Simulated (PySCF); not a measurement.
# From one method to the next for SnN⁻

What do other methods print for SnN⁻?

Program: PySCF 2.14.0. Level of theory: method and basis as typed in the scripts. These are calculated values, not measurements.

2 further runs of the same task are left out: 2 that didn't finish.

**1. Where the work starts**

SnN⁻: 2 atoms, charge -1, spin multiplicity 1.

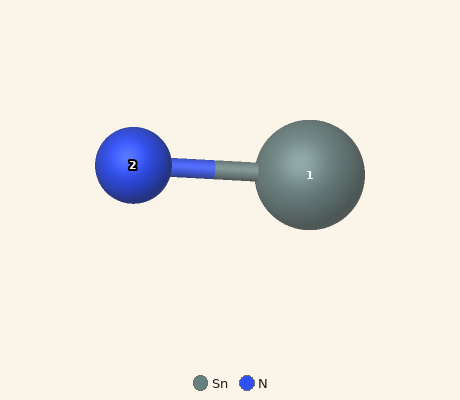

The starting geometry (tin teal, nitrogen blue); atoms are numbered from 1 in the order of the file.

**2. Base script**

input.py reads:

```python
from pyscf import gto, dft

mol = gto.M(
    atom='Sn 0 0 0; N 0 0 1.895',
    basis='sbkjc',
    ecp={'Sn': 'sbkjc', 'N': 'sbkjc'},
    charge=-1,
    spin=0,
    symmetry=True,
    verbose=4,
)
mf = dft.UKS(mol, xc='lc_wpbe')
mf.kernel()
g = mf.nuc_grad_method()
g.grid_response = True
g.kernel()
mf.dip_moment()
print('orbital energies (hartree):', [e[max(0, n-3):n+3].round(4) for e, n in zip(mf.mo_energy, mol.nelec)])
```

Launch:

```sh
OMP_NUM_THREADS=1 python input.py
```

What it wrote, shortened:

```text
[lines on the frontier levels of each cycle are left out]
PySCF version 2.14.0

[INPUT] verbose = 4
[INPUT] num. atoms = 2
[INPUT] num. electrons = 10
[INPUT] charge = -1
[INPUT] spin (= nelec alpha-beta = 2S) = 0
[INPUT] symmetry True subgroup None
[INPUT] Mole.unit = angstrom
[INPUT] Symbol           X                Y                Z      unit          X                Y                Z       unit  Magmom
[INPUT]  1 Sn     0.000000000000   0.000000000000   0.000000000000 AA    0.000000000000   0.000000000000   0.000000000000 Bohr   0.0
[INPUT]  2 N      0.000000000000   0.000000000000   1.895000000000 AA    0.000000000000   0.000000000000   3.581031006051 Bohr   0.0

nuclear repulsion = 5.58498375641161
point group symmetry = Coov
symmetry origin: [0.         0.         0.43977574]
symmetry axis x: [1. 0. 0.]
symmetry axis y: [0. 1. 0.]
symmetry axis z: [0. 0. 1.]
num. orbitals of irrep A1 = 8
num. orbitals of irrep E1x = 4
num. orbitals of irrep E1y = 4
number of shells = 8
number of NR pGTOs = 36
number of NR cGTOs = 16
basis = sbkjc
ecp = {'Sn': 'sbkjc', 'N': 'sbkjc'}

******** <class 'pyscf.dft.uks_symm.SymAdaptedUKS'> ********
method = SymAdaptedUKS
initial guess = minao
damping factor = 0
level_shift factor = 0
DIIS = <class 'pyscf.scf.diis.CDIIS'>
diis_start_cycle = 1
diis_space = 8
diis_damp = 0
SCF conv_tol = 1e-09
SCF conv_tol_grad = None
SCF max_cycles = 50
direct_scf = True
direct_scf_tol = 1e-13
number electrons alpha = 5  beta = 5
XC library pyscf.dft.libxc version 7.0.0
    S. Lehtola, C. Steigemann, M. J.T. Oliveira, and M. A.L. Marques.,  SoftwareX 7, 1–5 (2018)
XC functionals = lc_wpbe
    O. A. Vydrov and G. E. Scuseria.,  J. Chem. Phys. 125, 234109 (2006)
radial grids:
    Treutler-Ahlrichs [JCP 102, 346 (1995); DOI:10.1063/1.469408] (M4) radial grids

becke partition: Becke, JCP 88, 2547 (1988); DOI:10.1063/1.454033
pruning grids: <function nwchem_prune>
grids dens level: 3
symmetrized grids: True
atomic radii adjust function: <function treutler_atomic_radii_adjust>
small_rho_cutoff = 0
Freeze 0 electrons in irreps []
    10 free electrons in irreps A1 E1x E1y
Set gradient conv threshold to 3.16228e-05
tot grids = 35864
init E= -12.1712185469467
cycle= 1 E= -12.8921002210888  delta_E= -0.721  |g|= 0.738  |ddm|= 1.83
cycle= 2 E= -12.0899316626203  delta_E= 0.802  |g|= 1.35  |ddm|=  1.6
cycle= 3 E= -13.2555714287113  delta_E= -1.17  |g|= 0.0798  |ddm|= 1.06
cycle= 4 E= -13.2599842040077  delta_E= -0.00441  |g|= 0.0145  |ddm|= 0.104
cycle= 5 E= -13.2601373309255  delta_E= -0.000153  |g|= 0.00675  |ddm|= 0.0256
cycle= 6 E= -13.2601623400596  delta_E= -2.5e-05  |g|= 0.00138  |ddm|= 0.00709
cycle= 7 E= -13.2601634291076  delta_E= -1.09e-06  |g|= 0.000142  |ddm|= 0.00123
cycle= 8 E= -13.2601634414321  delta_E= -1.23e-08  |g|= 3.64e-05  |ddm|= 0.000194
cycle= 9 E= -13.2601634425507  delta_E= -1.12e-09  |g|= 4.23e-06  |ddm|= 7.43e-05
cycle= 10 E= -13.2601634425968  delta_E= -4.61e-11  |g|= 5.26e-07  |ddm|= 2.32e-05
Extra cycle  E= -13.2601634425965  delta_E= 2.84e-13  |g|= 1.15e-06  |ddm|= 1.28e-06
converged SCF energy = -13.2601634425965  <S^2> = -6.2172489e-15  2S+1 = 1

******** <class 'pyscf.grad.uks.Gradients'> for <class 'pyscf.dft.uks_symm.SymAdaptedUKS'> ********
unit = Eh/Bohr
grid_response = True
--------------- SymAdaptedUKS gradients ---------------
         x                y                z
0 Sn     0.0000000000     0.0000000000    -0.0257413412
1 N     0.0000000000     0.0000000000     0.0257413412
----------------------------------------------

WARN: System has nonzero charge -1; the dipole moment is origin-dependent.
Location of origin: [0. 0. 0.]

Dipole moment(X, Y, Z, Debye):  0.00000,  0.00000, -5.94420
orbital energies (hartree): [array([-0.1081, -0.1046, -0.1046,  0.2104,  0.2104,  0.2659]), array([-0.1081, -0.1046, -0.1046,  0.2104,  0.2104,  0.2659])]
```

It took 3.4 s on 1 thread of Intel Xeon Platinum 8259CL at 2.50GHz, shared host; peak memory 0.17 GiB.

Base result: E(SCF) = -13.260163 Eh, 10 cycles, gradient on the second atom 0.0257 Eh/bohr.

The bond length is a typed value, not an optimised one. The dipole of an ion depends on the origin.

**3. MP2 (UHF)**

Variant 1 changes step after the SCF: gradient → mp2; SCF type: UKS → UHF; functional: lc_wpbe → none (Hartree–Fock).

Edit input.py of step 2 so:

```diff
@@ -1,2 +1,2 @@
-from pyscf import gto, dft
+from pyscf import gto, scf, mp
 
@@ -11,7 +11,5 @@
 )
-mf = dft.UKS(mol, xc='lc_wpbe')
+mf = scf.UHF(mol)
 mf.kernel()
-g = mf.nuc_grad_method()
-g.grid_response = True
-g.kernel()
+mp.MP2(mf).kernel()
 mf.dip_moment()
```

Launch:

```sh
OMP_NUM_THREADS=1 python input.py
```

What it wrote, shortened:

```text
[lines on the frontier levels of each cycle are left out]
[... 28 set-up lines left out, the same as in an earlier log ...]
******** <class 'pyscf.scf.uhf_symm.SymAdaptedUHF'> ********
method = SymAdaptedUHF
[... 16 set-up lines left out, the same as in an earlier log ...]
init E= -11.655347167701
cycle= 1 E= -12.6107486450521  delta_E= -0.955  |g|= 0.578  |ddm|= 1.84
cycle= 2 E= -12.2977464703529  delta_E= 0.313  |g|= 0.948  |ddm|= 1.19
cycle= 3 E= -12.8473692180221  delta_E= -0.55  |g|= 0.0797  |ddm|= 0.71
cycle= 4 E= -12.8518136599116  delta_E= -0.00444  |g|= 0.0123  |ddm|= 0.0969
cycle= 5 E= -12.8520200451838  delta_E= -0.000206  |g|= 0.00248  |ddm|= 0.0326
cycle= 6 E= -12.852033985186  delta_E= -1.39e-05  |g|= 0.00174  |ddm|= 0.00747
cycle= 7 E= -12.8520396881587  delta_E= -5.7e-06  |g|= 0.000477  |ddm|= 0.00688
cycle= 8 E= -12.8520399172837  delta_E= -2.29e-07  |g|= 3.01e-05  |ddm|= 0.00139
cycle= 9 E= -12.8520399185367  delta_E= -1.25e-09  |g|= 3.5e-06  |ddm|= 0.000102
cycle= 10 E= -12.8520399185685  delta_E= -3.18e-11  |g|= 1.6e-06  |ddm|= 2.2e-05
Extra cycle  E= -12.8520399185663  delta_E= 2.22e-12  |g|= 2.48e-06  |ddm|= 3.48e-06
converged SCF energy = -12.8520399185663  <S^2> = -7.1054274e-15  2S+1 = 1

******** <class 'pyscf.mp.ump2.UMP2'> ********
nocc = (np.int64(5), np.int64(5)), nmo = (16, 16)
E(UMP2) = -13.0785099689758  E_corr = -0.226470050409534
E(SCS-UMP2) = -13.0678714295899  E_corr = -0.215831511023556
E_corr(same-spin) = -0.0645375570783288
E_corr(oppo-spin) = -0.161932493331205

WARN: System has nonzero charge -1; the dipole moment is origin-dependent.
Location of origin: [0. 0. 0.]

Dipole moment(X, Y, Z, Debye):  0.00000,  0.00000, -6.43301
orbital energies (hartree): [array([-0.1271, -0.0886, -0.0886,  0.2355,  0.2355,  0.2812]), array([-0.1271, -0.0886, -0.0886,  0.2355,  0.2355,  0.2812])]
```

Wall time 1.1 s (1 thread of Intel Xeon Platinum 8259CL at 2.50GHz, shared host).

Result: E(SCF) = -12.852040 Eh, 10 cycles, E(MP2) − E(SCF) = -0.22647 Eh.

**4. Lda,vwn**

Variant 2 changes functional: lc_wpbe → lda,vwn.

Edit input.py of step 2 so:

```diff
@@ -11,3 +11,3 @@
 )
-mf = dft.UKS(mol, xc='lc_wpbe')
+mf = dft.UKS(mol, xc='lda,vwn')
 mf.kernel()
```

Launch:

```sh
OMP_NUM_THREADS=1 python input.py
```

What it wrote, shortened:

```text
[lines on the frontier levels of each cycle are left out]
[... 45 set-up lines left out, the same as in an earlier log ...]
XC functionals = lda,vwn
    P. A. M. Dirac.,  Math. Proc. Cambridge Philos. Soc. 26, 376 (1930)
    F. Bloch.,  Z. Phys. 57, 545 (1929)
    S. H. Vosko, L. Wilk, and M. Nusair.,  Can. J. Phys. 58, 1200 (1980)
[... 13 set-up lines left out, the same as in an earlier log ...]
init E= -12.4139788539818
cycle= 1 E= -12.385818993942  delta_E= 0.0282  |g|= 1.07  |ddm|= 1.96
cycle= 2 E= -9.95066335343009  delta_E= 2.44  |g|=  1.8  |ddm|= 2.72
cycle= 3 E= -13.2008040227856  delta_E= -3.25  |g|= 0.0998  |ddm|= 2.22
cycle= 4 E= -12.9759405839585  delta_E= 0.225  |g|= 0.589  |ddm|= 0.655
cycle= 5 E= -13.1050262504612  delta_E= -0.129  |g|= 0.411  |ddm|= 0.164
cycle= 6 E= -13.0713846980985  delta_E= 0.0336  |g|= 0.469  |ddm|= 0.0548
cycle= 7 E= -13.1526014626366  delta_E= -0.0812  |g|= 0.312  |ddm|= 0.128
cycle= 8 E= -13.2143974648859  delta_E= -0.0618  |g|= 0.0278  |ddm|= 0.263
cycle= 9 E= -13.2148613691797  delta_E= -0.000464  |g|= 0.00501  |ddm|= 0.0188
cycle= 10 E= -13.2148762797355  delta_E= -1.49e-05  |g|= 0.000572  |ddm|= 0.00408
cycle= 11 E= -13.2148764927295  delta_E= -2.13e-07  |g|= 3.73e-06  |ddm|= 0.000459
cycle= 12 E= -13.2148764927354  delta_E= -5.91e-12  |g|= 2.07e-06  |ddm|= 3.69e-06
Extra cycle  E= -13.2148764925555  delta_E= 1.8e-10  |g|= 1.73e-05  |ddm|= 1.44e-05
converged SCF energy = -13.2148764925555  <S^2> = -8.8817842e-15  2S+1 = 1

******** <class 'pyscf.grad.uks.Gradients'> for <class 'pyscf.dft.uks_symm.SymAdaptedUKS'> ********
unit = Eh/Bohr
grid_response = True
--------------- SymAdaptedUKS gradients ---------------
         x                y                z
0 Sn     0.0000000000     0.0000000000     0.0115444057
1 N     0.0000000000     0.0000000000    -0.0115444057
----------------------------------------------

WARN: System has nonzero charge -1; the dipole moment is origin-dependent.
Location of origin: [0. 0. 0.]

Dipole moment(X, Y, Z, Debye):  0.00000,  0.00000, -5.14855
orbital energies (hartree): [array([0.007 , 0.007 , 0.0232, 0.1157, 0.1157, 0.1752]), array([0.007 , 0.007 , 0.0232, 0.1157, 0.1157, 0.1752])]
```

Run time: 2.6 s. Hardware: 1 thread of Intel Xeon Platinum 8259CL at 2.50GHz, shared host.

Result: E(SCF) = -13.214876 Eh, 12 cycles, gradient on the second atom -0.0115 Eh/bohr.

(Continued in part 2 of 2.)
